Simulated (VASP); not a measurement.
**Geometry relaxation of InSb (part 1 of 2)**

- system: InSb (F-43m, 2 atoms in the cell)
- method: Kohn-Sham DFT of a periodic cell, PBEsol, VASP PAW PBE potentials, recommended, no spin polarisation (VASP 6.6.1)

The structure derives from an entry of the Crystallography Open Database.

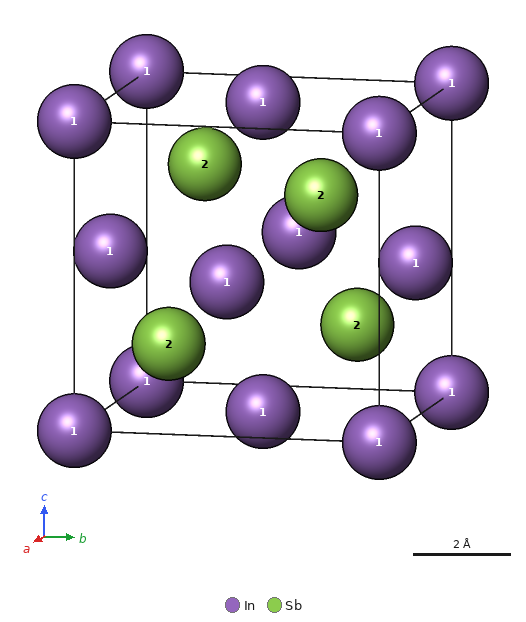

*The structure as given in the input (spheres-only view of the cell 4 times as large as that of the calculation, set on its symmetry axes, seen slightly off an axis; atoms are numbered from 1 in the order of the input).*

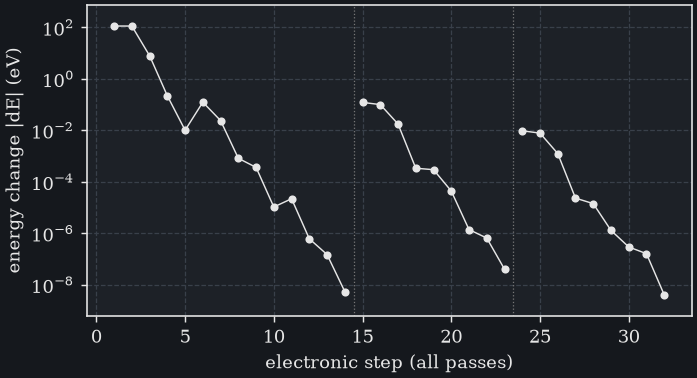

*Convergence of the self-consistent field: energy change |dE| against the electronic step. Each stretch between dotted lines is the SCF of one geometry step of a relaxation.*

The 3 ionic steps take 9 to 14 electronic steps each. The density is held fixed in the first few steps, and dE rises again when its update begins.

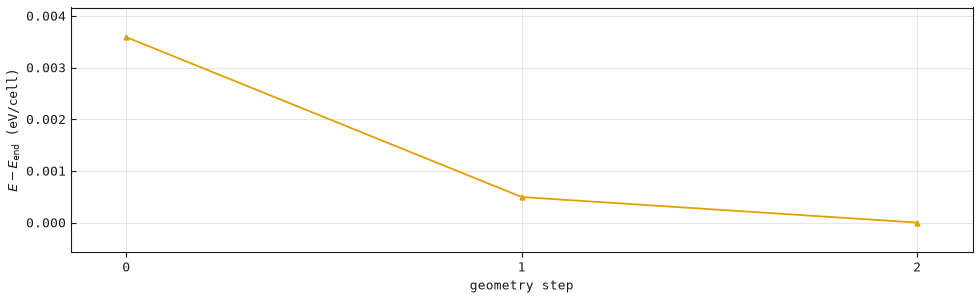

*Progress of the relaxation, step by step (steps are counted from 0).*

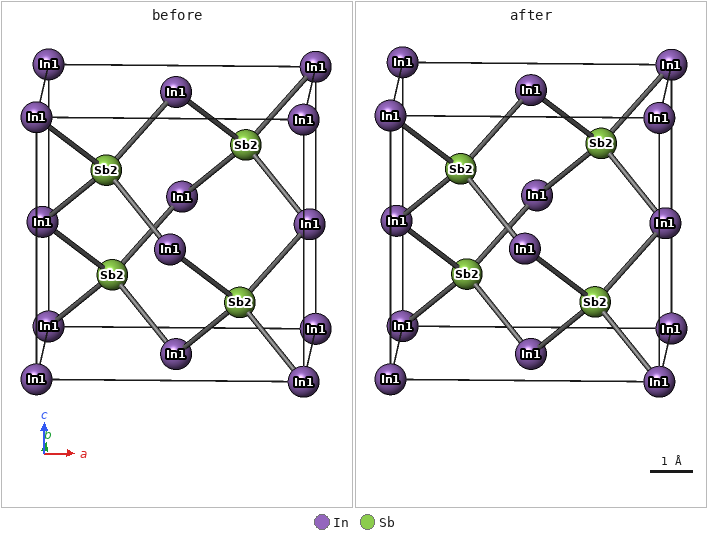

*Before (left) and after (right) the relaxation, at one scale (ball-and-stick view of the cell 4 times as large as that of the calculation, set on its symmetry axes, seen at an oblique angle).*

No atom moves by more than 0.005 Å relative to the cell. The drawn cell changes as follows: a = b = c 6.478 → 6.520 Å (+0.7 %); the volume changes by +2.0 %. Among the contacts that change: In1–Sb2 2.805 → 2.823 Å. The space group stays F-43m (No. 216). The energy falls by 3.6 meV per cell of the calculation in 2 geometry steps. All forces vanish by symmetry, so only the cell relaxes. (Atoms are counted from 1 in the order of the input.)

The input and output of the run follow.

INCAR
```
SYSTEM = InSb
PREC     = Accurate       ! precision mode
ENCUT    = 520            ! plane-wave cutoff, eV
EDIFF    = 1E-7           ! SCF threshold, eV
ISMEAR   = 0              ! smearing method
SIGMA    = 0.02           ! smearing width, eV
LREAL    = .FALSE.        ! projectors in reciprocal space
LASPH    = .TRUE.         ! aspherical terms in the spheres
NELM     = 80             ! most SCF steps
ALGO     = Normal         ! electronic algorithm
ISIF     = 3              ! what is computed and relaxed
LWAVE    = .FALSE.        ! write WAVECAR
LCHARG   = .FALSE.        ! write CHGCAR
GGA      = PS             ! functional
IBRION   = 2              ! ionic algorithm
NSW      = 80             ! ionic steps
EDIFFG   = -0.002         ! ionic threshold
```

KPOINTS
```
Automatic mesh
0
G
  8 8 8
  0 0 0
```

POSCAR
```
InSb
1.0
    0.0000000000      3.2391000000      3.2391000000
    3.2391000000      0.0000000000      3.2391000000
    3.2391000000      3.2391000000      0.0000000000
In Sb
1 1
Direct
    0.0000000000      0.0000000000      0.0000000000
    0.2500000000      0.2500000000      0.2500000000
```

Launched with:
```bash
cat potpaw_PBE.64/In_d/POTCAR potpaw_PBE.64/Sb/POTCAR > POTCAR
mpirun -np 1 vasp_std > vasp.out
```

OSZICAR
```
N       E                     dE             d eps       ncg     rms          rms(c)
DAV:   1     0.111563026227E+03    0.11156E+03   -0.80673E+03   754   0.140E+03
DAV:   2     0.192615405114E+00   -0.11137E+03   -0.10855E+03   769   0.315E+02
DAV:   3    -0.761220044730E+01   -0.78048E+01   -0.77221E+01   974   0.894E+01
DAV:   4    -0.782833633593E+01   -0.21614E+00   -0.21604E+00   893   0.169E+01
DAV:   5    -0.783830737377E+01   -0.99710E-02   -0.99708E-02  1127   0.310E+00    0.406E+00
DAV:   6    -0.771592354482E+01    0.12238E+00   -0.20818E-01  1046   0.855E+00    0.231E+00
DAV:   7    -0.769231297431E+01    0.23611E-01   -0.77422E-02   983   0.334E+00    0.633E-01
DAV:   8    -0.769150672068E+01    0.80625E-03   -0.80282E-03  1014   0.125E+00    0.277E-01
DAV:   9    -0.769186519302E+01   -0.35847E-03   -0.70474E-04   844   0.275E-01    0.690E-02
DAV:  10    -0.769187551330E+01   -0.10320E-04   -0.34259E-05  1023   0.464E-02    0.369E-02
DAV:  11    -0.769189720013E+01   -0.21687E-04   -0.33928E-05   819   0.529E-02    0.200E-02
DAV:  12    -0.769189780196E+01   -0.60183E-06   -0.92289E-07   863   0.829E-03    0.515E-03
DAV:  13    -0.769189765519E+01    0.14677E-06   -0.51139E-07   819   0.677E-03    0.253E-03
DAV:  14    -0.769189766052E+01   -0.53335E-08   -0.15089E-08   632   0.820E-04
   1 F= -.76918977E+01 E0= -.76918675E+01  d E =-.769190E+01
       N       E                     dE             d eps       ncg     rms          rms(c)
DAV:   1    -0.781175808558E+01   -0.11986E+00   -0.30810E+00   944   0.366E+01    0.204E+00
DAV:   2    -0.771296673750E+01    0.98791E-01   -0.21154E-01   914   0.103E+01    0.779E-01
DAV:   3    -0.769565523251E+01    0.17312E-01   -0.56015E-02  1009   0.482E+00    0.345E-01
DAV:   4    -0.769532324521E+01    0.33199E-03   -0.18028E-03   774   0.454E-01    0.227E-01
DAV:   5    -0.769503199397E+01    0.29125E-03   -0.24011E-04   932   0.145E-01    0.112E-01
DAV:   6    -0.769498893932E+01    0.43055E-04   -0.73739E-05   990   0.961E-02    0.160E-02
DAV:   7    -0.769499031105E+01   -0.13717E-05   -0.55397E-06   952   0.435E-02    0.676E-03
DAV:   8    -0.769499095228E+01   -0.64123E-06   -0.16851E-06   904   0.236E-02    0.883E-04
DAV:   9    -0.769499099187E+01   -0.39588E-07   -0.74725E-08   562   0.245E-03
   2 F= -.76949910E+01 E0= -.76949609E+01  d E =-.309333E-02
       N       E                     dE             d eps       ncg     rms          rms(c)
DAV:   1    -0.770444653733E+01   -0.94556E-02   -0.22669E-01   944   0.951E+00    0.584E-01
DAV:   2    -0.769675600254E+01    0.76905E-02   -0.17291E-02   914   0.302E+00    0.210E-01
DAV:   3    -0.769552109619E+01    0.12349E-02   -0.38056E-03  1004   0.126E+00    0.104E-01
DAV:   4    -0.769549824291E+01    0.22853E-04   -0.12437E-04   769   0.110E-01    0.680E-02
DAV:   5    -0.769548424573E+01    0.13997E-04   -0.19373E-05   952   0.434E-02    0.303E-02
DAV:   6    -0.769548552249E+01   -0.12768E-05   -0.52367E-06  1076   0.239E-02    0.499E-03
DAV:   7    -0.769548523282E+01    0.28967E-06   -0.36449E-07   909   0.106E-02    0.163E-03
DAV:   8    -0.769548507448E+01    0.15835E-06   -0.76640E-08   397   0.481E-03    0.221E-04
DAV:   9    -0.769548507847E+01   -0.39906E-08   -0.98242E-09   377   0.915E-04
   3 F= -.76954851E+01 E0= -.76954549E+01  d E =-.358742E-02
```

Parts of OUTCAR
```
SYSTEM = InSb
   PREC = Accurate
   ENCUT = 520
   EDIFF = 1E-7
   ISMEAR = 0
   LREAL = .FALSE.
   LASPH = .TRUE.
   NELM = 80
   ISIF = 3
   GGA = PS
   IBRION = 2
   NSW = 80
   EDIFFG = -0.002

 ion  position               nearest neighbor table
   1  0.000  0.000  0.000-   2 2.81   2 2.81   2 2.81   2 2.81
   2  0.250  0.250  0.250-   1 2.81   1 2.81   1 2.81   1 2.81

  LATTYP: Found a face centered cubic cell.
 ALAT       =     6.4782000000

  Lattice vectors:

 A1 = (   0.0000000000,   3.2391000000,   3.2391000000)
 A2 = (   3.2391000000,   0.0000000000,   3.2391000000)
 A3 = (   3.2391000000,   3.2391000000,   0.0000000000)

Analysis of symmetry for initial positions (statically):
=====================================================================
 Subroutine PRICEL returns:
 Original cell was already a primitive cell.

 Routine SETGRP: Setting up the symmetry group for a
 face centered cubic supercell.

 Subroutine GETGRP returns: Found 24 space group operations
 (whereof 24 operations were pure point group operations)
 out of a pool of 48 trial point group operations.

The static configuration has the point symmetry T_d .

Analysis of symmetry for dynamics (positions and initial velocities):
=====================================================================
 Subroutine PRICEL returns:
 Original cell was already a primitive cell.

 Routine SETGRP: Setting up the symmetry group for a
 face centered cubic supercell.

 Subroutine GETGRP returns: Found 24 space group operations
 (whereof 24 operations were pure point group operations)
 out of a pool of 48 trial point group operations.

The dynamic configuration has the point symmetry T_d .

 Subroutine INISYM returns: Found 24 space group operations
 (whereof 24 operations are pure point group operations),
 and found     1 'primitive' translations

----------------------------------------------------------------------------------------

                                     Primitive cell

  volume of cell :      67.9678

  direct lattice vectors                    reciprocal lattice vectors
     0.000000000  3.239100000  3.239100000    -0.154363867  0.154363867  0.154363867
     3.239100000  0.000000000  3.239100000     0.154363867 -0.154363867  0.154363867
     3.239100000  3.239100000  0.000000000     0.154363867  0.154363867 -0.154363867

  length of vectors
     4.580779150  4.580779150  4.580779150     0.267366060  0.267366060  0.267366060

  position of ions in fractional coordinates (direct lattice)
     0.000000000  0.000000000  0.000000000
     0.250000000  0.250000000  0.250000000

  ion indices of the primitive-cell ions
   primitive index   ion index
                 1           1
                 2           2

----------------------------------------------------------------------------------------

 KPOINTS: Automatic mesh

Automatic generation of k-mesh.
 Grid dimensions read from file:
 generate k-points for:    8    8    8

 Generating k-lattice:

  Cartesian coordinates                     Fractional coordinates (reciprocal lattice)
    -0.019295483  0.019295483  0.019295483     0.125000000  0.000000000  0.000000000
     0.019295483 -0.019295483  0.019295483     0.000000000  0.125000000  0.000000000
     0.019295483  0.019295483 -0.019295483     0.000000000  0.000000000  0.125000000

  Length of vectors
     0.033420757  0.033420757  0.033420757

  Shift w.r.t. Gamma in fractional coordinates (k-lattice)
     0.000000000  0.000000000  0.000000000

 Subroutine IBZKPT returns following result:
 ===========================================

 Found     29 irreducible k-points:

 Following reciprocal coordinates:
            Coordinates               Weight
  0.000000  0.000000  0.000000      1.000000
  0.125000  0.000000  0.000000      8.000000
  0.250000  0.000000  0.000000      8.000000
  0.375000  0.000000  0.000000      8.000000
  0.500000  0.000000  0.000000      4.000000
  0.125000  0.125000  0.000000      6.000000
  0.250000  0.125000  0.000000     24.000000
  0.375000  0.125000  0.000000     24.000000
  0.500000  0.125000  0.000000     24.000000
 -0.375000  0.125000  0.000000     24.000000
 -0.250000  0.125000  0.000000     24.000000
 -0.125000  0.125000  0.000000     12.000000
  0.250000  0.250000  0.000000      6.000000
  0.375000  0.250000  0.000000     24.000000
  0.500000  0.250000  0.000000     24.000000
 -0.375000  0.250000  0.000000     24.000000
 -0.250000  0.250000  0.000000     12.000000
  0.375000  0.375000  0.000000      6.000000
  0.500000  0.375000  0.000000     24.000000
 -0.375000  0.375000  0.000000     12.000000
  0.500000  0.500000  0.000000      3.000000
  0.375000  0.250000  0.125000     24.000000
  0.500000  0.250000  0.125000     48.000000
 -0.375000  0.250000  0.125000     24.000000
 [... further k-points ...]
   k-points           NKPTS =     29   k-points in BZ     NKDIM =     29   number of bands    NBANDS=     13
   number of dos      NEDOS =    301   number of ions     NIONS =      2
   total plane-waves  NPLWV =  46656
   dimension x,y,z NGX =    36 NGY =   36 NGZ =   36
   dimension x,y,z NGXF=    72 NGYF=   72 NGZF=   72
   ions per type =               1   1
   NGX,Y,Z   is equivalent  to a cutoff of  13.07, 13.07, 13.07 a.u.
   NGXF,Y,Z  is equivalent  to a cutoff of  26.13, 26.13, 26.13 a.u.
 SYSTEM =  InSb
   PREC   = accura    normal or accurate (medium, high low for compatibility)
   ISTART =      0    job   : 0-new  1-cont  2-samecut
   ICHARG =      2    charge: 1-file 2-atom 10-const
   ISPIN  =      1    spin polarized calculation?
   LNONCOLLINEAR =      F non collinear calculations
   LSORBIT =      F    spin-orbit coupling
   LASPH  =      T    aspherical Exc in radial PAW
   ENCUT  =  520.0 eV  38.22 Ry    6.18 a.u.   8.52  8.52  8.52*2*pi/ulx,y,z
   NELM   =     80;   NELMIN=  2; NELMDL= -5     # of ELM steps
   EDIFF  = 0.1E-06   stopping-criterion for ELM
   LREAL  =      F    real-space projection
   EDIFFG = -.2E-02   stopping-criterion for IOM
   NSW    =     80    number of steps for IOM
   IBRION =      2    ionic relax: 0-MD 1-quasi-New 2-CG
   NFREE  =      1    steps in history (QN), initial steepest desc. (CG)
   ISIF   =      3    stress and relaxation
   ISYM   =      2    0-nonsym 1-usesym 2-fastsym
   POTIM  = 0.5000    time-step for ionic-motion
   TEBEG  =    0.0;   TEEND  =   0.0 temperature during run
   PSTRESS=    0.0 pullay stress
   NELECT =      18.0000    total number of electrons
   NUPDOWN=      -1.0000    fix difference up-down
   EMIN   =  10.00;   EMAX   =-10.00  energy-range for DOS
   EFERMI =   0.00;   METHOD = LEGACY
   ISMEAR =     0;   SIGMA  =   0.02  broadening in eV -4-tet -1-fermi 0-gaus
   EFERMI_NEDOS =   21; number of points for ismear=-14 and -15
   IALGO  =     38    algorithm
   IMIX   =      4    mixing-type and parameters
     AMIX     =   0.40;   BMIX     =  1.00
     AMIX_MAG =   1.60;   BMIX_MAG =  1.00
  volume/ion in A,a.u.               =      33.98       229.33
  Fermi-wavevector in a.u.,A,eV,Ry     =   1.051311  1.986690 15.037912  1.105255
  Thomas-Fermi vector in A             =   2.186349
   LORBIT       =      0    0 simple, 1 ext, 2 COOP (PROOUT), +10 PAW based schemes
   GGA     = PS    functional components
   LHFCALC =     F    Hartree Fock is set to
   AEXX    =    0.0000 exact exchange contribution
   IVDW    =     0    specifies the selected vdW correction
   LEPSILON=     F    determine dielectric tensor
   LRPA    =     F    only Hartree local field effects (RPA)
 conjugate gradient relaxation of ions
 non-spin polarized calculation
 Gauss-broadening in eV      SIGMA  =   0.02
  energy-cutoff  :      520.00
  volume of cell :       67.97
 maximum number of plane-waves:      1850
 NGX is ok and might be reduce to    36
   NGX = 17   NGY = 17   NGZ = 17

--------------------------------------- Ionic step        1  -------------------------------------------

 number of electron      17.9999993 magnetization

 Free energy of the ion-electron system (eV)
  ---------------------------------------------------
  ext. energy  EPLUGINS =         0.00000000
  ---------------------------------------------------
  free energy    TOTEN  =        -7.69189766 eV

  energy without entropy =       -7.69183740  energy(sigma->0) =       -7.69186753
```

The PBEsol cell relaxation behind this (2 atoms in its input) took 35 s (wall time) on one MPI rank of Intel Xeon Platinum 8488C (Sapphire Rapids). The host was shared, so the time is rough.
